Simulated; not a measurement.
# AlH₄ (doublet): inputs that go wrong at distance H2–H3 = 0.698 Å

3 inputs are run for AlH₄ (doublet) as typed; the log has to tell whether the result can be used and what must change.

Method: the settings change from run to run; program: unnamed code, Gaussian basis.

27 further runs of the same task are left out: 8 for a known fault of the program, 4 for a mislabelled method, 10 that didn't finish, 5 set aside as unsound or not needed.

### 1 What is computed

The geometry derives from a PBE0/def2-TZVP stationary point (not a proven minimum). One bond is set to the value named and the two fragments are kept rigid.

5 atoms, charge 0, spin multiplicity 2.

Atoms are counted from 1 here; the program's logs count them from 0.

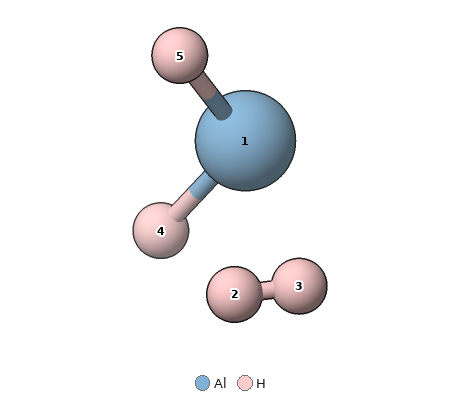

The geometry (aluminium light blue, hydrogen pink); atoms are numbered from 1 in the order of the file.

Coordinates:

```xyz
5

Al   -0.0621    0.0001   -0.1329
H     0.4465    0.0018    1.9857
H    -0.2509   -0.0080    1.9589
H     0.7311    1.3833   -0.1889
H     0.7354   -1.3802   -0.1994
```

### 2 Attempt 1

in.yaml

```yaml
crystal:
  periodic: [false, false, false]
  atoms:
    - {symbol: Al, position_ang: [-0.062089, 0.000116, -0.132854]}
    - {symbol: H, position_ang: [0.446500, 0.001771, 1.985686]}
    - {symbol: H, position_ang: [-0.250918, -0.007981, 1.958927]}
    - {symbol: H, position_ang: [0.731079, 1.383279, -0.188883]}
    - {symbol: H, position_ang: [0.735390, -1.380160, -0.199376]}
basis:
  gaussian: {orbitals: 6-31G, fitting: {mean_field: def2-universal-jkfit}}
magnetization: {spin_polarized: false, initial_magnetization: 1}
correlation: {method: fic_mrcisd_q, electrons: outside_noble_gas, active_space: {window: {electrons: 3, orbitals: 3}, states: [{multiplicity: 2, weights: [-1, 1]}]}}
scf: {lower_state_search: light}
```

The run is started by

```console
> dft run in.yaml --threads 1 --pin off --events-out ev --progress --plain --max-ram 2393MiB
```

The log of the run:

```text
Error: set 0 asks for 2 states and needs as many positive weights; it has [-1.0, 1.0]
```

Wall time 0.03 s (1 thread of Arm Neoverse V1, shared host).

Diagnosis: The run was refused. The list of states asked for (weights, spin or count) can't be met. Cure: mend what the message names.

### 3 Attempt 2

in.yaml

```yaml
crystal:
  periodic: [false, false, false]
  atoms:
    - {symbol: Al, position_ang: [-0.062089, 0.000116, -0.132854]}
    - {symbol: H, position_ang: [0.446500, 0.001771, 1.985686]}
    - {symbol: H, position_ang: [-0.250918, -0.007981, 1.958927]}
    - {symbol: H, position_ang: [0.731079, 1.383279, -0.188883]}
    - {symbol: H, position_ang: [0.735390, -1.380160, -0.199376]}
basis:
  gaussian: {orbitals: def2-mTZVP}
magnetization: {spin_polarized: false, initial_magnetization: 1}
correlation: {active_space: {window: {electrons: 7, orbitals: 4}}}
symmetry: c1
```

Same command.

The log of the run:

```text
Error: YAML parse error: error: line 13 column 1: unknown field `symmetry`, expected one of crystal, accuracy, basis, kpoints, hamiltonian, magnetization, projection, total_charge, correlation, batch, efield, external_charges, scf, relax, neb, saddle, md, ramp, phonons, dielectric, real_time, elastic, magnetic_configurations, gw, evaluate, workflow, output, checkpoint, execution
  --> <input>:13:1
   |
11 | magnetization: {spin_polarized: false, initial_magnetization: 1}
12 | correlation: {active_space: {window: {electrons: 7, orbitals: 4}}…
13 | symmetry: c1
   | ^ unknown field `symmetry`, expected one of crystal, accuracy, basis, kpoints, hamiltonian, magnetization, projection, total_charge, correlation, batch, efield, external_charges, scf, relax, neb, saddle, md, ramp, phonons, dielectric, real_time, elastic, magnetic_configurations, gw, evaluate, workflow, output, checkpoint, execution
```

It took 0.03 s on 1 thread of Arm Neoverse V1, shared host.

**Diagnosis.** The run was refused. The input holds a key that the program doesn't read here. To mend it, remove it or spell it as the reference does.

### 4 Attempt 3

in.yaml

```yaml
crystal:
  periodic: [false, false, false]
  atoms:
    - {symbol: Al, position_ang: [-0.032857, 0.000061, -0.070306]}
    - {symbol: H, position_ang: [0.236288, 0.000937, 1.050825]}
    - {symbol: H, position_ang: [-0.132786, -0.004224, 1.036664]}
    - {symbol: H, position_ang: [0.386887, 0.732031, -0.099957]}
    - {symbol: H, position_ang: [0.389168, -0.730381, -0.105510]}
basis:
  gaussian: {orbitals: 6-31G}
magnetization: {spin_polarized: false, initial_magnetization: 1}
correlation: {method: ccsdt_q_b, electrons: outside_noble_gas}
```

Launched as before.

The log of the run, cut to the lines that bear on the results:

```text
Functional definition: HF
  name "HF"
  cite "Fock, Z. Phys. 61, 126 (1930) doi:10.1007/BF01340294"
  parent pbe
[...]
436 factors; integrals over basis functions are off by at most 2.5e-7 eV
[...]
mean field -6602.76296394 eV, -242.6470634114 hartree, gradient 5.1e-6 eV, S^2 0.750000; 0 other end points of the search recorded, 0 dependent functions left out
[...]
5 core orbitals not correlated: weight in the atoms' cores, before any rotation towards them, 0.999 or more for the frozen orbitals, at most 0.001 for the correlated occupied ones
reference -6602.76296394 eV, -242.6470634114 hartree; 4, 3 occupied and 12, 13 virtual orbitals, 436 factors
second order -1.25364904 eV of doubles, -0.01072257 eV of singles
cycle   1  -1.57515952 eV  change   -3.1e-1 eV  update   4.3e-2
[...]
cycle  12  -1.73498178 eV  change   -1.1e-7 eV  update   3.3e-7
perturbative correction 0.00005814 eV, 0.0000021365 hartree
Total energy: -6604.49788759 eV, -242.7108206794 hartree
```

Run time: 0.72 s. Hardware: 1 thread of Arm Neoverse V1, shared host.

What is wrong: The run converged, which proves nothing about the input. The coordinates are scaled by the bohr-ångström factor. The shortest distance is 0.37 Å, against 0.70 Å in the geometry of step 1. Its energy belongs to another geometry. Cure: restore the coordinates in ångström.

### 5 Summary

```tsv
attempt	level	ended	cause	time
1	MRCISD+Q(3,3)/6-31G	refused	the list of states asked for (weights, spin or count) can't be met	0.03 s
2	CASSCF(7,4)/def2-mTZVP	refused	the input holds a key that the program doesn't read here	0.03 s
3	CCSDT(Q)/B on ROHF/6-31G	converged	the coordinates are scaled by the bohr-ångström factor	0.72 s
```

2 refused, 1 converged. The input that converges on a wrong geometry or spin is the dangerous one: no error points at it, so geometry and ⟨S²⟩ have to be checked.
